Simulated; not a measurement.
# ThIn₃: electron bands, by element

ThIn₃ (space group Pm3̄m, No. 221), a = 4.960 Å. A PBEsol calculation by the program (a plane-wave cutoff of 420 eV and 8 × 8 × 8 k-points). The size of the dots shows how much of each state lies on each element, as shares of the weight projected on atoms.

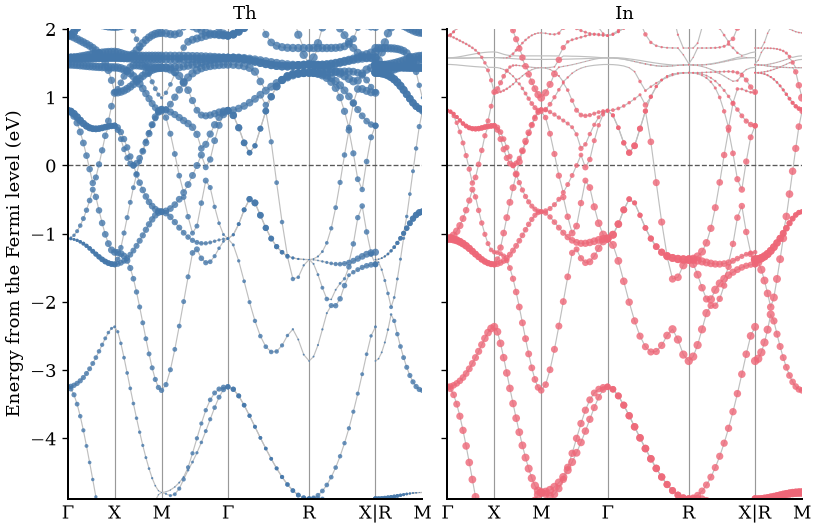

Within 0.3 eV of the Fermi level the states on these lines have 51 % of their weight on Th and 49 % on In. The run leaves out spin–orbit coupling, which for Th and In splits and shifts bands noticeably.

Run time: 17 s on 2 threads of Arm Neoverse V2, shared host (SCF, bands and DOS, PBEsol, ThIn3, 4 atoms, k-mesh 8×8×8, cutoff 420 eV, dense mesh 12×12×12).
